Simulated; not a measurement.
## Run report: MgRh, single-point calculation

MgRh (Pm-3m, 2 atoms in the cell), computed with DFT, PBE, plane waves, PAW, no spin polarisation.

The structure derives from an entry of the Crystallography Open Database. Figures and captions count atoms from 1; the log counts them from 0 in places.

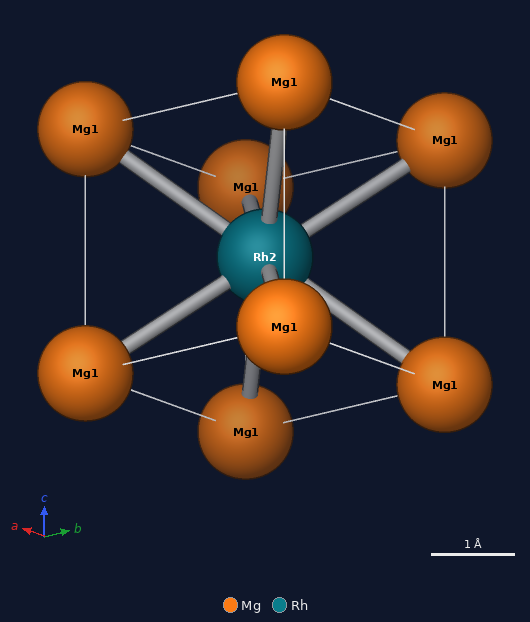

**Figure 1.** The structure as given in the input (ball-and-stick view of the cell of the calculation, seen at an oblique angle; atoms are numbered from 1 in the order of the input). An atom can appear more than once, as a periodic image.

Input:
```yaml
crystal:
  lattice:
    - [3.0991985441, 0.0, 0.0]
    - [0.0, 3.0991985441, 0.0]
    - [0.0, 0.0, 3.0991985441]
  atoms:
    - { symbol: Mg, position: [0.0, 0.0, 0.0] }
    - { symbol: Rh, position: [0.5, 0.5, 0.5] }
basis:
  ecutwfc: "550 eV"
  ecutrho_ratio: 4
kpoints:
  mp_grid: { grid: [12, 12, 12] }
hamiltonian:
  xc: pbe
scf:
  occupations: { method: gaussian, width: 0.05 }
output:
  forces: true
  stress: true
  write_density: true
  write_potential: true
  elf: true
  volumetric_format: npy
```

Machine: 4 threads of AMD EPYC (Zen 5), 32 GiB of memory available, shared host.

Launch command:
```bash
dft run input.yaml --threads 4 --pin off --max-ram 9216MiB --backend cpu --events-out ev --progress --plain --runs-dir out
```

Log:
```
Engine: dft, x86_64-unknown-linux-gnu
Pseudopotentials: kind: paw
Pseudopotential: Mg, paw, valence charge 10, recommended cutoff 420 eV (normal), Mg.paw
Pseudopotential: Rh, paw, valence charge 17, recommended cutoff 420 eV (normal), Rh.paw
Functional definition: PBE
  parameter kappa = 0.804
  parameter beta = 0.06672455060314922
  exchange = pbe_x(kappa = kappa, mu = beta*pi^2/3)
  correlation = pbe_c(beta = beta)
Crystal: 2 atoms, lattice volume = 29.768 Å³
Basis set: ecut = 550 eV, 895 PW (Γ), exchange–correlation on 48×48×48 points (8 copies of the dense FFT grid, shifted against one another)
Bands: 18, of which v1, the nominal top of the filled ones, is band 14 counted from 1 (13 counted from 0)
Symmetry: 48 space group operations
Space group: Pm-3m (ITA 221), of the structure as read, at distance tolerance 3.1e-5 Å
k-points: 84 of 1728
Non-local potential: Mg, projectors of the file, l = 0: 3, l = 1: 2, l = 2: 1
Non-local potential: Rh, projectors of the file, l = 0: 3, l = 1: 2, l = 2: 2, l = 3: 1
PAW form: soft (Blöchl's): semilocal exchange-correlation on the pseudo side does not see the compensation charge
PAW one-centre angular grid: Mg, 110 points (default); XC on 64 Gauss nodes
PAW one-centre angular grid: Rh, 590 points (default); XC on 64 Gauss nodes
Initial density: superposition of atomic densities (neutral atoms: chi_scale 0, normalization atom), corrected by the library's trained network
Initial wavefunctions: pseudopotential atomic-orbital guess
Functional: x = pbe(κ = 0.804, μ = 0.2195149727645171), c = pbe(β = 0.06672455060314922)
SCF iter   1: F=—  HF=-8327.567269 eV  |F-HF|=—  |Δ(HF+E_count)|=         —  Δρ=3.33e-3  dr2=3.76e-3  ethr=1.77e-3  ⟨swp⟩=5.4  Hψ=6768  notcnv=0
preconditioner: auto → none  [metal: Δε(μ)=0.040 eV  Ē_g=8.942 eV  σ=0.050 eV  W_gap=0.39  n_scr=6 (ndim 8)  ℏωp=22.6 eV  f_vac=0.000  D(μ)=0.77/eV (n_scr^D=6)  sad-step TF]
SCF iter   2: F=—  HF=-8327.568618 eV  |F-HF|=—  |Δ(HF+E_count)|=   1.35e-3  Δρ=2.23e-3  dr2=1.99e-3  ethr=1.39e-5  ⟨swp⟩=2.0  Hψ=2611  notcnv=0
SCF iter   3: F=—  HF=-8327.568258 eV  |F-HF|=—  |Δ(HF+E_count)|=   3.60e-4  Δρ=4.27e-4  dr2=9.32e-5  ethr=7.39e-6  ⟨swp⟩=1.3  Hψ=1525  notcnv=0
SCF iter   4: F=—  HF=-8327.568158 eV  |F-HF|=—  |Δ(HF+E_count)|=   9.99e-5  Δρ=1.77e-4  dr2=1.57e-5  ethr=3.45e-7  ⟨swp⟩=2.0  Hψ=1892  notcnv=0
SCF iter   5: F=—  HF=-8327.568154 eV  |F-HF|=—  |Δ(HF+E_count)|=   3.46e-6  Δρ=4.34e-5  dr2=8.61e-7  ethr=5.83e-8  ⟨swp⟩=1.4  Hψ=1539  notcnv=0
SCF iter   6: F=-8327.568154 eV  HF=-8327.568154 eV  |F-HF|=4.21e-8  |Δ(HF+E_count)|=   2.07e-7  Δρ=1.04e-5  dr2=4.76e-8  ethr=3.70e-10  ⟨swp⟩=7.5  Hψ=8864  notcnv=0
SCF 1 converged in 6 iterations: F = -8327.568154 eV  dr2 = 4.76e-8
  greatest PAW one-centre occupation: 1.000 electrons in one spin orbital (limit 2), on the Mg atom at site 0 (counted from 0), in its partial waves of l = 0
SCF converged after 6 iterations
Free energy (F): -8327.568154 eV
Harris-Foulkes:  -8327.568154 eV  (|F-HF|=4.21e-8)
Internal energy: -8327.567337 eV  (E = F + TS)
E sigma→0 (E₀):  -8327.567746 eV
Entropy (-TS):   -0.000817 eV (-0.408 meV/atom)
Fermi energy:    13.919580 eV
--- Per-component energies (eV) ---
  E_band       = -464.220110
  E_kinetic    = 653.499612
  E_local      = -3255.340616  (includes V_loc(G=0)·N_el)
  E_nonlocal   = 452.659311
  E_hartree    = 1151.081519
  E_xc         = -251.975405
  E_vxc        = -317.351263  (∫ρ·V_xc dr)
  E_paw        = -3880.020855  (= ΣΔE_a)
  E_vpaw       = -299.858843  (= ΣTr[D̂ρ^β])
  E_aug_tail   = 0.000288  (compensation charges beyond the density's cutoff)
  E_ewald      = -3197.471191
  E_smearing   = -0.000817  (= −TS)
  E_closure    = -0.000000  (closes the sum)
  Σ components = -8327.568154   (vs F -8327.568154, Δ=0.00e0)
--- Forces (eV/Å), atoms counted from 1 ---
  atom   1  Mg    -0.00000000     0.00000000    -0.00000000
  atom   2  Rh     0.00000000    -0.00000000     0.00000000
  max |Σ_I F_I| component: 9.02e-29 eV/Å
--- Stress (GPa, compression-positive) ---
        2.609736       0.000000       0.000000
        0.000000       2.609736       0.000000
        0.000000       0.000000       2.609736
  P = ⅓ Tr σ = 2.6097 GPa (26.097 kbar)
--- Band table (eV; the first three rows and the last of 84) ---
  k-point 0: bands = ["-63.3453", "-60.0950", "-31.2354", "-31.2354", "-31.2354", "-26.8393", "-26.8393", "-26.8393", "6.9399", "11.0304", "11.0304", "13.7145", "13.7145", "13.7145", "22.2531", "22.2531", "22.2531", "25.3643"]
  k-point 1: bands = ["-63.3448", "-60.0949", "-31.2414", "-31.2348", "-31.2348", "-26.8413", "-26.8393", "-26.8393", "7.0633", "11.0611", "11.0874", "13.6321", "13.6321", "13.7237", "21.3674", "22.4341", "22.4341", "25.2024"]
  k-point 2: bands = ["-63.3437", "-60.0947", "-31.2579", "-31.2330", "-31.2330", "-26.8467", "-26.8396", "-26.8396", "7.4237", "11.1465", "11.2399", "13.4187", "13.4187", "13.7489", "19.7799", "22.9380", "22.9380", "24.7727"]
  k-point 83: bands = ["-63.3277", "-60.0908", "-31.3066", "-31.3066", "-31.3066", "-26.8641", "-26.8641", "-26.8641", "10.8163", "10.8163", "10.8163", "14.6654", "14.6654", "18.5256", "18.5256", "18.5256", "21.3985", "23.0521"]
```

File rho_z.tsv:
```
# z_ang	rho[e/angstrom^3]
# format = dft-planar-average/11
# lattice	3.099198544	0.000000000	0.000000000
# lattice	0.000000000	3.099198544	0.000000000
# lattice	0.000000000	0.000000000	3.099198544
# sites	2
# site	12	0.000000000	0.000000000	0.000000000
# site	45	1.549599272	1.549599272	1.549599272
0.000000	1.454776e0
0.129133	1.296709e0
0.258267	9.262097e-1
0.387400	5.586857e-1
0.516533	3.466798e-1
0.645666	3.021087e-1
0.774800	3.794591e-1
0.903933	5.549155e-1
1.033066	8.140513e-1
1.162199	1.123342e0
1.291333	1.413397e0
1.420466	1.606343e0
1.549599	1.669838e0
1.678733	1.606343e0
1.807866	1.413397e0
1.936999	1.123342e0
2.066132	8.140513e-1
2.195266	5.549155e-1
2.324399	3.794591e-1
2.453532	3.021087e-1
2.582665	3.466798e-1
2.711799	5.586857e-1
2.840932	9.262097e-1
2.970065	1.296709e0
```

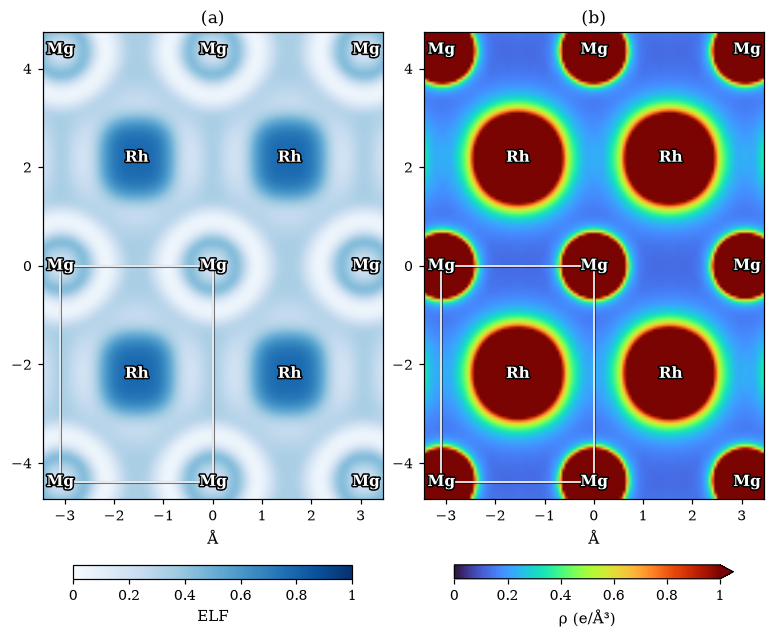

**Figure 2.** (a) electron localisation function; (b) valence electron density on the (110) plane of the conventional cell. The section cuts through Mg and Rh sites. Mg–Rh (2.68 Å): ρ is about 0.25 e/Å³ halfway; the ELF is about 0.30 at the midpoint; no localised pair between them. Away from the nuclei the density in this plane falls to 0.13 e/Å³ at its lowest. The strong features right at Rh lie inside the PAW spheres (semicore, d or f shells) and say nothing about bonding. Core electrons are frozen (PAW), so the fields are smoothed inside the atomic spheres.

Summary:

| quantity | value |
| --- | --- |
| outcome | converged |
| space group (tolerance 0.01 Å) | Pm-3m (221) |
| electrons treated | 27 |
| free energy | −8327.5682 eV |
| Fermi energy | 13.920 eV |
| pressure | 2.61 GPa |
| largest force (length of the vector) | under 0.001 eV/Å |
| peak memory | 0.43 GiB |

Remarks:

Settings chosen away from the usual ones: basis.ecutwfc = "550 eV".

Timing: the run behind this (2 atoms in its input) needed 0.44 s on 4 threads of AMD EPYC 9R45 (Zen 5). The machine was shared with other jobs. The program was a development build.
